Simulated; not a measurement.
# Li_i (8-fold void) (−1) in a 54-atom cell of LiF (Fm-3m)

How does the lattice of LiF (Fm-3m) respond to Li_i (8-fold void) at charge −1, and which states lie at the filling edge? The model is a cell of 54 host atoms with 1 Li put in.

Main program and level: unnamed code; plane-wave PAW DFT, PBEsol and HSE06; relaxation and single points of a defect supercell at fixed charge in a uniform background.

### 1. Starting point

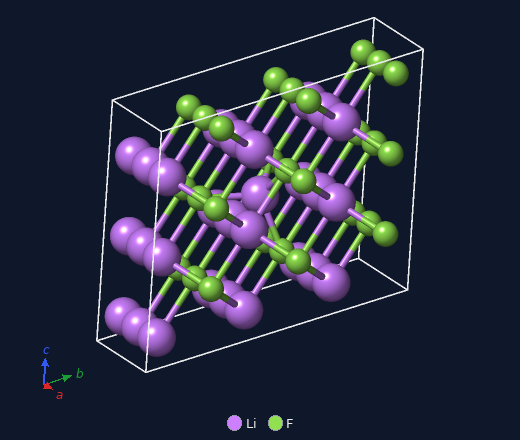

The cell as given, slightly off an axis (lithium purple, fluorine green). Bonds to atoms that aren't drawn are left out.

The cell holds 55 atoms: 28 Li and 27 F. Its edges and angles: a = 8.499 Å, b = 8.499 Å, c = 8.499 Å, α = 60.0°, β = 60.0°, γ = 60.0°. It derives from LiF (space group Fm-3m). Nearest the centre at fractional (0.083, 0.750, 0.750): Li55 at 0.00 Å, Li17 at 1.73 Å, F54 at 1.73 Å, F16 at 1.73 Å, F12 at 1.73 Å, Li5 at 1.73 Å, Li13 at 1.73 Å, Li35 at 1.73 Å. The cell carries charge −1.

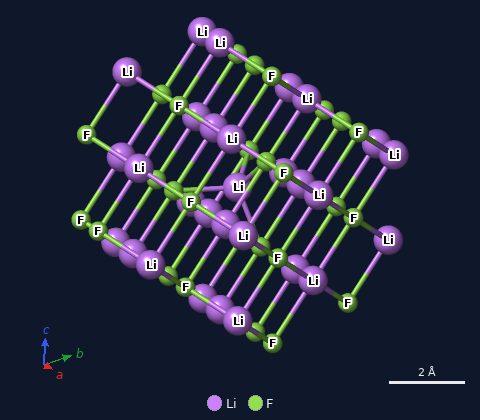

The atoms within 5 Å of the centre.

Coordinates:

```xyz
55
Lattice="0.0000 6.0099 6.0099 6.0099 0.0000 6.0099 6.0099 6.0099 0.0000" Properties=species:S:1:pos:R:3 pbc="T T T"
Li    0.0000    0.0000    0.0000
F     2.0033    2.0033    2.0033
Li    2.0033    2.0033    0.0000
F     4.0066    4.0066    2.0033
Li    4.0066    4.0066    0.0000
F     6.0099    6.0099    2.0033
Li    2.0033    0.0000    2.0033
F     4.0066    2.0033    4.0066
Li    4.0066    2.0033    2.0033
F     6.0099    4.0066    4.0066
Li    6.0099    4.0066    2.0033
F     8.0132    6.0099    4.0066
Li    4.0066    0.0000    4.0066
F     6.0099    2.0033    6.0099
Li    6.0099    2.0033    4.0066
F     8.0132    4.0066    6.0099
Li    8.0132    4.0066    4.0066
F    10.0165    6.0099    6.0099
Li    0.0000    2.0033    2.0033
F     2.0033    4.0066    4.0066
Li    2.0033    4.0066    2.0033
F     4.0066    6.0099    4.0066
Li    4.0066    6.0099    2.0033
F     6.0099    8.0132    4.0066
Li    2.0033    2.0033    4.0066
F     4.0066    4.0066    6.0099
Li    4.0066    4.0066    4.0066
F     6.0099    6.0099    6.0099
Li    6.0099    6.0099    4.0066
F     8.0132    8.0132    6.0099
Li    4.0066    2.0033    6.0099
F     6.0099    4.0066    8.0132
Li    6.0099    4.0066    6.0099
F     8.0132    6.0099    8.0132
Li    8.0132    6.0099    6.0099
F    10.0165    8.0132    8.0132
Li    0.0000    4.0066    4.0066
F     2.0033    6.0099    6.0099
Li    2.0033    6.0099    4.0066
F     4.0066    8.0132    6.0099
Li    4.0066    8.0132    4.0066
F     6.0099   10.0165    6.0099
Li    2.0033    4.0066    6.0099
F     4.0066    6.0099    8.0132
Li    4.0066    6.0099    6.0099
F     6.0099    8.0132    8.0132
Li    6.0099    8.0132    6.0099
F     8.0132   10.0165    8.0132
Li    4.0066    4.0066    8.0132
F     6.0099    6.0099   10.0165
Li    6.0099    6.0099    8.0132
F     8.0132    8.0132   10.0165
Li    8.0132    8.0132    8.0132
F    10.0165   10.0165   10.0165
Li    9.0148    5.0082    5.0082
```

Known beforehand: the electronic dielectric constant, 2.09, and the static one, 9.46, from a response run on this crystal (DFPT, PBEsol) at that run's own cell.

The cell's shortest repeat is 8.5 Å.

### 2. Geometry, PBEsol

Each atom starts 0.05 Å or so off its site in a random direction: a symmetric start keeps its symmetry, and would miss off-centre moves and Jahn–Teller distortions. Forces are taken at one point at (¼, ¼, ¼). The cell holds 1 electron more than the neutral one, with a uniform background that keeps it neutral on the whole.

qm1.relax/input.yaml

```yaml
crystal:
  lattice:
    - [0.0, 2.00329385, 2.00329385]
    - [2.00329385, 0.0, 2.00329385]
    - [2.00329385, 2.00329385, 0.0]
  atoms:
    - { symbol: Li, position: [0.0, 0.0, 0.0] }
    - { symbol: F, position: [0.5, 0.5, 0.5] }
  supercell: [3, 3, 3]
  defects: [{ interstitial: { symbol: Li, position: [0.083333, 0.75, 0.75] } }]
total_charge: -1
basis:
  ecutwfc: 420
  xc_grid: 2
hamiltonian:
  xc: pbesol
  pseudopotentials: { kind: paw, paw: { folder: soft_1 }, xc_functional: pbe }
kpoints:
  mp_grid: { grid: [1, 1, 1], shift: [0.25, 0.25, 0.25] }
scf:
  occupations: { method: fixed }
  max_iter: 60
output:
  forces: true
  charged_corrections:
    epsilon: 2.09
    static_epsilon: 9.46
    defect_position: [0.083333, 0.75, 0.75]
relax:
  f_tol: 0.02
  max_steps: 60
  random_displacement: { amplitude: 0.05, seed: 2152 }
checkpoint:
  write: "../qm1.relax.run"
  compress: false
  write_wavefunctions: true
  write_every: 100000
```

On the command line:

```sh
dft run input.yaml --threads 4 --pin off --max-ram 14131MiB --backend cpu --events-out ev --progress --plain --runs-dir out
```

Numbers of over 12 decimals in the logs are rounded to 6 here.

Log:

```text
[... repeated set-up lines and file paths are left out, and long positions are rounded to six places ...]
Engine: dft, aarch64-unknown-linux-gnu
Pseudopotentials: kind: paw
Pseudopotential: Li, paw, valence charge 3, recommended cutoff 420 eV (normal), soft_1/Li.paw
Pseudopotential: F, paw, valence charge 7, recommended cutoff 420 eV (normal), soft_1/F.paw
Functional definition: PBEsol
  exchange = pbesol_x
  correlation = pbesol_c
Crystal: 55 atoms, lattice volume = 434.138 Å³
Basis set: ecut = 420 eV, 8441 PW (Γ), exchange–correlation on 120×120×120 points (8 copies of the dense FFT grid, shifted against one another)
Bands: 192, of which v1, the nominal top of the filled ones, is band 137 counted from 1 (136 counted from 0)
Symmetry: 1 space group operations
k-points: 1
Non-local potential: Li, projectors of the file, l = 0: 3, l = 1: 2, l = 2: 1
Non-local potential: F, projectors of the file, l = 0: 2, l = 1: 2, l = 2: 1
PAW form: soft (Blöchl's): semilocal exchange-correlation on the pseudo side does not see the compensation charge
PAW frozen core: F, regenerated for the run's functional, and the local potential with it (the file was generated under x = pbe(κ = 0.804, μ = 0.219515), c = pbe(β = 0.066725))
PAW one-centre angular grid: Li, 110 points (default); XC on 64 Gauss nodes
PAW one-centre angular grid: F, 110 points (default); XC on 64 Gauss nodes
Initial density: superposition of atomic densities (chi_scale 0.1, normalization cell, long waves kept (reshape's long-wave potential 0.25 eV rms))
Initial wavefunctions: pseudopotential atomic-orbital guess
Functional: x = pbesol(κ = 0.804, μ = 0.123457), c = pbesol(β = 0.046)
SCF iter   1: F=—  HF=-27363.625204 eV  |F-HF|=—  |Δ(HF+E_count)|=         —  Δρ=7.44e-2  dr2=1.81e1  ethr=3.10e-3  ⟨swp⟩=5.0  Hψ=720  notcnv=0  defer=50
preconditioner: auto → Resta (q_TF=auto, 2.527 Å⁻¹)  ε∞=3.4  [insulator: Δε(μ)=0.721 eV  Ē_g=14.856 eV  n_scr=112 (ndim 8)  ℏωp=22.8 eV  f_vac=0.000  ε∞_Penn≈3.4]
SCF iter   2: F=—  HF=-27361.830026 eV  |F-HF|=—  |Δ(HF+E_count)|=    1.80e0  Δρ=3.51e-2  dr2=3.05e0  ethr=3.10e-3  ⟨swp⟩=2.0  Hψ=290  notcnv=0  defer=47
SCF iter   3: F=—  HF=-27362.247407 eV  |F-HF|=—  |Δ(HF+E_count)|=   4.17e-1  Δρ=1.49e-2  dr2=6.74e-1  ethr=1.11e-3  ⟨swp⟩=2.0  Hψ=204  notcnv=0  defer=51
SCF iter   4: F=—  HF=-27362.282134 eV  |F-HF|=—  |Δ(HF+E_count)|=   3.47e-2  Δρ=2.26e-3  dr2=1.51e-2  ethr=2.46e-4  ⟨swp⟩=3.0  Hψ=232  notcnv=0  defer=53
SCF iter   5: F=—  HF=-27362.291004 eV  |F-HF|=—  |Δ(HF+E_count)|=   8.87e-3  Δρ=1.31e-3  dr2=4.20e-3  ethr=5.52e-6  ⟨swp⟩=2.0  Hψ=255  notcnv=0  defer=53
SCF iter   6: F=—  HF=-27362.291573 eV  |F-HF|=—  |Δ(HF+E_count)|=   5.69e-4  Δρ=3.51e-4  dr2=2.49e-4  ethr=1.53e-6  ⟨swp⟩=2.0  Hψ=302  notcnv=0  defer=53
SCF iter   7: F=—  HF=-27362.291729 eV  |F-HF|=—  |Δ(HF+E_count)|=   1.56e-4  Δρ=5.67e-5  dr2=7.72e-6  ethr=9.09e-8  ⟨swp⟩=2.0  Hψ=253  notcnv=0  defer=53
SCF iter   8: F=-27362.291741 eV  HF=-27362.291742 eV  |F-HF|=8.60e-7  |Δ(HF+E_count)|=   1.31e-5  Δρ=2.26e-5  dr2=1.29e-6  ethr=2.82e-9  ⟨swp⟩=3.0  Hψ=470  notcnv=0
SCF 1 converged in 8 iterations: F = -27362.291741 eV  dr2 = 1.29e-6
  greatest PAW one-centre occupation: 1.001 electrons in one spin orbital (limit 2), on the Li atom at site 54 (counted from 0), in its partial waves of l = 0
relax step   1: F+E_penalty+E_count = -27362.29174145 eV  Δ(F+E_penalty+E_count) = +0.000e0 eV  max|allowed force component| = 1.910e0 eV/Å  Δτ_max = 0.0000 Å  (8 SCF iters, dr2 threshold 1.00e-5 eV, accepted)
[... the SCF cycles and remarks between the steps are left out from here to the last step ...]
relax step   2: F+E_penalty+E_count = -27363.30006470 eV  Δ(F+E_penalty+E_count) = -1.008e0 eV  max|allowed force component| = 1.433e0 eV/Å  Δτ_max = 0.0850 Å  (5 SCF iters, dr2 threshold 1.00e-4 eV, accepted)
relax step   3: F+E_penalty+E_count = -27364.51913618 eV  Δ(F+E_penalty+E_count) = -1.219e0 eV  max|allowed force component| = 4.656e-1 eV/Å  Δτ_max = 0.2000 Å  (6 SCF iters, dr2 threshold 1.00e-4 eV, accepted)
relax step   4: F+E_penalty+E_count = -27364.71711663 eV  Δ(F+E_penalty+E_count) = -1.980e-1 eV  max|allowed force component| = 2.117e-2 eV/Å  Δτ_max = 0.1449 Å  (5 SCF iters, dr2 threshold 2.29e-5 eV, accepted)
relax step   5: F+E_penalty+E_count = -27364.71712388 eV  Δ(F+E_penalty+E_count) = -7.247e-6 eV  max|allowed force component| = 2.109e-2 eV/Å  Δτ_max = 0.0000 Å  (4 SCF iters, accepted)
relax step   6: F+E_penalty+E_count = -27364.72024878 eV  Δ(F+E_penalty+E_count) = -3.125e-3 eV  max|allowed force component| = 4.528e-2 eV/Å  Δτ_max = 0.0339 Å  (7 SCF iters, accepted)
relax step   7: F+E_penalty+E_count = -27364.78451088 eV  Δ(F+E_penalty+E_count) = -6.426e-2 eV  max|allowed force component| = 2.762e-1 eV/Å  Δτ_max = 0.1928 Å  (8 SCF iters, dr2 threshold 2.03e-6 eV, accepted)
relax step   8: F+E_penalty+E_count = -27364.94868782 eV  Δ(F+E_penalty+E_count) = -1.642e-1 eV  max|allowed force component| = 4.881e-1 eV/Å  Δτ_max = 0.1969 Å  (6 SCF iters, dr2 threshold 7.63e-5 eV, accepted)
relax step   9: F+E_penalty+E_count = -27364.98960031 eV  Δ(F+E_penalty+E_count) = -4.091e-2 eV  max|allowed force component| = 8.131e-1 eV/Å  Δτ_max = 0.1978 Å  (7 SCF iters, dr2 threshold 1.00e-4 eV, accepted)
relax step  10: F+E_penalty+E_count = -27365.15715711 eV  Δ(F+E_penalty+E_count) = -1.676e-1 eV  max|allowed force component| = 4.053e-1 eV/Å  Δτ_max = 0.1146 Å  (6 SCF iters, dr2 threshold 1.00e-4 eV, accepted)
relax step  11: F+E_penalty+E_count = -27365.22011083 eV  Δ(F+E_penalty+E_count) = -6.295e-2 eV  max|allowed force component| = 2.096e-1 eV/Å  Δτ_max = 0.2000 Å  (5 SCF iters, dr2 threshold 4.08e-5 eV, accepted)
relax step  12: F+E_penalty+E_count = -27365.23963111 eV  Δ(F+E_penalty+E_count) = -1.952e-2 eV  max|allowed force component| = 9.908e-2 eV/Å  Δτ_max = 0.0233 Å  (5 SCF iters, dr2 threshold 1.09e-5 eV, accepted)
relax step  13: F+E_penalty+E_count = -27365.32128636 eV  Δ(F+E_penalty+E_count) = -8.166e-2 eV  max|allowed force component| = 1.700e-1 eV/Å  Δτ_max = 0.2000 Å  (8 SCF iters, dr2 threshold 2.19e-6 eV, accepted)
relax step  14: F+E_penalty+E_count = -27365.28237739 eV  Δ(F+E_penalty+E_count) = +3.891e-2 eV  max|allowed force component| = 3.688e-1 eV/Å  Δτ_max = 0.1948 Å  (7 SCF iters, dr2 threshold 6.46e-6 eV, rejected (line search))
relax step  15: F+E_penalty+E_count = -27365.37720153 eV  Δ(F+E_penalty+E_count) = -5.592e-2 eV  max|allowed force component| = 6.673e-2 eV/Å  Δτ_max = 0.0974 Å  (8 SCF iters, accepted)
relax step  16: F+E_penalty+E_count = -27365.40244140 eV  Δ(F+E_penalty+E_count) = -2.524e-2 eV  max|allowed force component| = 3.053e-2 eV/Å  Δτ_max = 0.1000 Å  (7 SCF iters, dr2 threshold 6.86e-7 eV, accepted)
SCF iter   1: F=—  HF=-27365.409826 eV  |F-HF|=—  |Δ(HF+E_count)|=         —  Δρ=2.33e-3  dr2=4.03e-2  ethr=1.62e-4  ⟨swp⟩=5.0  Hψ=333  notcnv=0  defer=50
SCF iter   2: F=—  HF=-27365.404148 eV  |F-HF|=—  |Δ(HF+E_count)|=   5.68e-3  Δρ=1.10e-3  dr2=3.47e-3  ethr=1.47e-5  ⟨swp⟩=2.0  Hψ=204  notcnv=0  defer=52
SCF iter   3: F=—  HF=-27365.404138 eV  |F-HF|=—  |Δ(HF+E_count)|=   1.02e-5  Δρ=4.03e-4  dr2=4.07e-4  ethr=1.27e-6  ⟨swp⟩=2.0  Hψ=235  notcnv=0  defer=51
SCF iter   4: F=—  HF=-27365.404165 eV  |F-HF|=—  |Δ(HF+E_count)|=   2.71e-5  Δρ=1.33e-4  dr2=5.25e-5  ethr=1.49e-7  ⟨swp⟩=2.0  Hψ=233  notcnv=0  defer=47
SCF iter   5: F=—  HF=-27365.404676 eV  |F-HF|=—  |Δ(HF+E_count)|=   5.11e-4  Δρ=2.36e-5  dr2=1.67e-6  ethr=1.91e-8  ⟨swp⟩=2.0  Hψ=195  notcnv=0  defer=47
SCF iter   6: F=—  HF=-27365.404677 eV  |F-HF|=—  |Δ(HF+E_count)|=   5.54e-7  Δρ=1.56e-5  dr2=6.07e-7  ethr=6.08e-10  ⟨swp⟩=2.0  Hψ=268  notcnv=0  defer=47
SCF iter   7: F=-27365.404677 eV  HF=-27365.404677 eV  |F-HF|=6.57e-9  |Δ(HF+E_count)|=   1.14e-7  Δρ=2.94e-6  dr2=2.13e-8  ethr=3.65e-11  ⟨swp⟩=2.0  Hψ=586  notcnv=0
SCF 17 converged in 7 iterations: F = -27365.404677 eV  dr2 = 2.13e-8
relax step  17: F+E_penalty+E_count = -27365.40467668 eV  Δ(F+E_penalty+E_count) = -2.235e-3 eV  max|allowed force component| = 7.440e-3 eV/Å  Δτ_max = 0.0293 Å  (7 SCF iters, accepted)
NSCF: frozen V_eff on 1 k-points
the band table was solved once a step of the walk had ended and its energy, with any forces and stress, was formed, with the checks that follow a solve (912 applications of the Hamiltonian). They found nothing against the state; [...]
SCF converged after 7 iterations
Free energy (F): -27365.404677 eV
Harris-Foulkes:  -27365.404677 eV  (|F-HF|=6.57e-9)
Internal energy: -27365.404677 eV  (E = F + TS)
E sigma→0 (E₀):  -27365.404677 eV
Fermi energy:    9.373877 eV
--- Per-component energies (eV) ---
  E_band       = -3182.405067
  E_kinetic    = 5874.407719
  E_local      = -17800.760201  (includes V_loc(G=0)·N_el)
  E_nonlocal   = 1826.713252
  E_hartree    = 6187.289136
  E_xc         = -2339.709595
  E_vxc        = -3023.310224  (∫ρ·V_xc dr)
  E_paw        = -5991.100605  (= ΣΔE_a)
  E_vpaw       = -2434.059502  (= ΣTr[D̂ρ^β])
  E_aug_tail   = 0.026494  (compensation charges beyond the density's cutoff)
  E_ewald      = -15123.416828
  E_core_change = 1.145952  (= ΣΔE_core)
  E_smearing   = -0.000000  (= −TS)
  E_closure    = 0.000000  (closes the sum)
  E_deformation_potential = -16.159297  (in the stress; not in F)
  Σ components = -27365.404677   (vs F -27365.404677, Δ=0.00e0)
--- Forces (eV/Å), atoms counted from 1 ---
  atom   1  Li    -0.00366505    -0.00054907    -0.00067099
  atom   2  F     -0.00049476     0.00004982     0.00019222
  [... 2 atoms left out ...]
  atom   5  Li     0.00006026    -0.00293536     0.00121236
  [... 6 atoms left out ...]
  atom  12  F      0.00233979     0.00106300     0.00224928
  atom  13  Li    -0.00006414     0.00119810    -0.00283405
  [... 2 atoms left out ...]
  atom  16  F      0.00181377     0.00290186     0.00200781
  atom  17  Li     0.00059838     0.00060977     0.00116713
  atom  18  F     -0.00188572    -0.00054253    -0.00086015
  [... 16 atoms left out ...]
  atom  35  Li    -0.00139387    -0.00205421    -0.00157120
  [... 12 atoms left out ...]
  atom  48  F     -0.00510619    -0.00198379    -0.00456144
  [... 5 atoms left out ...]
  atom  54  F      0.00744093     0.00501291     0.00523782
  atom  55  Li     0.00020241    -0.00095816    -0.00138028
  max |Σ_I F_I| component: 6.97e-5 eV/Å
--- Charged-cell corrections in eV (Makov–Payne, q = -1.000 e, ε = 9.460) ---
  F (periodic)     = -27365.404677  (uncorrected; the corrections below are reported, never added to it)
  E_corr1          = +0.290309  (monopole, q²α_M/2εL)
  F Makov-Payne    = -27365.114367  (F + E_corr1; no measured alignment; for a localised charge, not one spread in a band: unchecked)
  no potential alignment in this run, which stands beside a crystal: run the host's input off dft write-host-input, and read the two finished runs by dft place-levels (neither reads a slab, a wire or a sheet, whose cell leaves a vacuum)
--- Band table (eV) ---
  k-point 0: bands = ["-39.1793", "-39.1688", "-39.1545", "-39.1541", [... 184 left out ...] "18.8601", "18.8617", "19.0088", "19.0097"]
--- Relaxed structure (17 steps of the walk, 16 accepted, 0 SCFs on fresh bases) ---
  F+E_penalty+E_count = -27365.40467668 eV   max|allowed force component| = 7.440e-3 eV/Å
  atoms:
    - { symbol: Li, position: [0.002091, 0.002914, 0.002762] }
    - { symbol: F, position: [0.169856, 0.167682, 0.167532] }
    [... 2 atoms left out ...]
    - { symbol: Li, position: [-0.001433, 0.022780, 0.664271] }
    [... 6 atoms left out ...]
    - { symbol: F, position: [0.192164, 0.506321, 0.858233] }
    - { symbol: Li, position: [-0.001432, 0.664414, 0.022632] }
    [... 2 atoms left out ...]
    - { symbol: F, position: [0.192106, 0.858413, 0.506154] }
    - { symbol: Li, position: [-0.049063, 0.616349, 0.616229] }
    - { symbol: F, position: [0.172089, 0.838233, 0.838063] }
    [... 16 atoms left out ...]
    - { symbol: Li, position: [0.357255, 0.664168, 0.664040] }
    [... 12 atoms left out ...]
    - { symbol: F, position: [0.811685, 0.478090, 0.829426] }
    [... 5 atoms left out ...]
    - { symbol: F, position: [0.840120, 0.857785, 0.857635] }
    - { symbol: Li, position: [0.053770, 0.719059, 0.718903] }
```

Elapsed: 62 s, on 4 threads of Arm Neoverse V1, shared host; peak memory 0.8 GiB.

The steps of the relaxation:

```
step  energy less that of the first step (eV)  largest force component (eV/Å)
   1                                   0.0000                          1.9100
   2                                  -1.0083                          1.4326
   3                                  -2.2274                          0.4656
   4                                  -2.4254                          0.0212
   5                                  -2.4254                          0.0211
   6                                  -2.4285                          0.0453
   7                                  -2.4928                          0.2762
   8                                  -2.6569                          0.4881
   9                                  -2.6979                          0.8131
  10                                  -2.8654                          0.4053
  11                                  -2.9284                          0.2096
  12                                  -2.9479                          0.0991
  13                                  -3.0295                          0.1700
  14                                  -2.9906                          0.3688
  15                                  -3.0855                          0.0667
  16                                  -3.1107                          0.0305
  17                                  -3.1129                          0.0074
```

Relaxation step 14 was tried and not accepted.

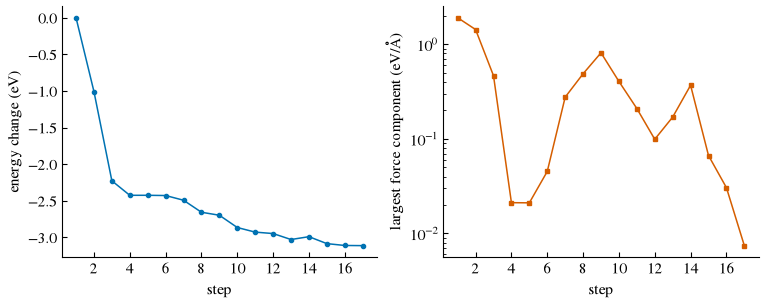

Energy and largest force along the relaxation.

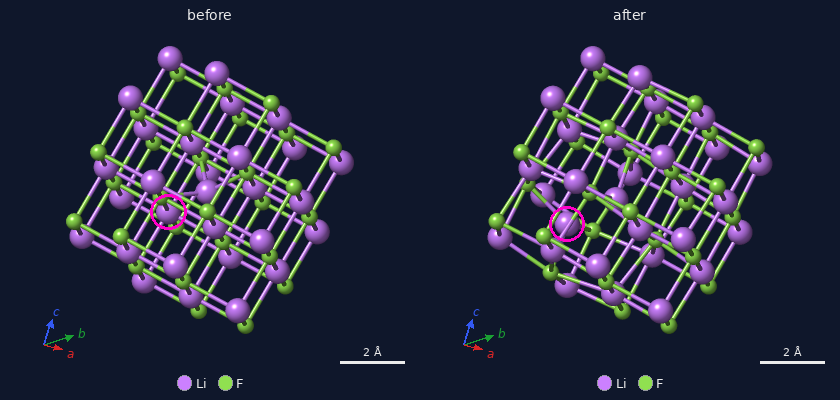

Before and after: the atoms that start within 5 Å of the centre. Li17, which moves most, is ringed if it is among them.

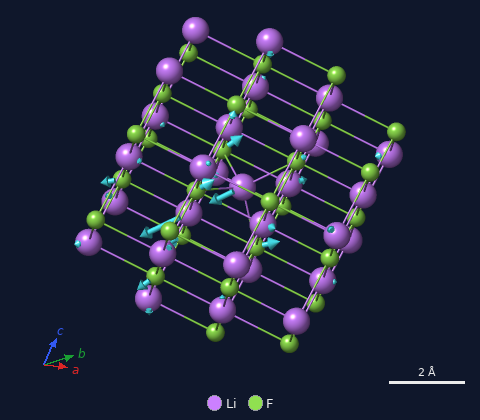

Displacements in the relaxation from the typed sites near the centre, exaggerated, the mean shift taken out; the longest in the cell stands for 1.04 Å.

The atoms that moved most (Å, from the sites as typed, ahead of the random displacement, the mean shift of all atoms taken out):

```csv
atom,dx,dy,dz,length
Li17,-0.601,-0.599,-0.599,1.038
Li55,-0.368,-0.365,-0.365,0.634
F12,0.193,0.302,0.190,0.406
F16,0.193,0.189,0.302,0.405
F54,0.298,0.186,0.186,0.398
F10,-0.267,-0.156,-0.156,0.347
F48,-0.150,-0.154,-0.263,0.340
F52,-0.150,-0.263,-0.154,0.340
```

The largest force component ends at 0.0074 eV/Å, within the tolerance of 0.02 eV/Å. The energy fell by 3.11 eV, counted from the randomly displaced start.

Neighbours of Li55 at the end:

| atom | distance (Å) |
| --- | --- |
| F16 | 1.783 |
| F12 | 1.783 |
| F54 | 1.785 |
| Li17 | 2.139 |
| Li35 | 2.214 |
| Li5 | 2.215 |
| Li13 | 2.215 |
| F18 | 2.475 |

(Continued in part 2 of 2.)

[Logs are printed without paths, hosts, clocks, repeated set-up lines and the standing remarks that a program may print on its own settings, such as how far it seeks lower states.]

[Hosts, paths, dates, database ids (printed as entryN), source tags and the programs' standing remarks are cut or masked in the printed files.]

[A defect's name tells the site on which it was built; relaxed atoms can leave that site.]

[For some hosts the program warned that the k-mesh of the response run may be too coarse for force constants and the static dielectric constant; such warnings are not shown here.]
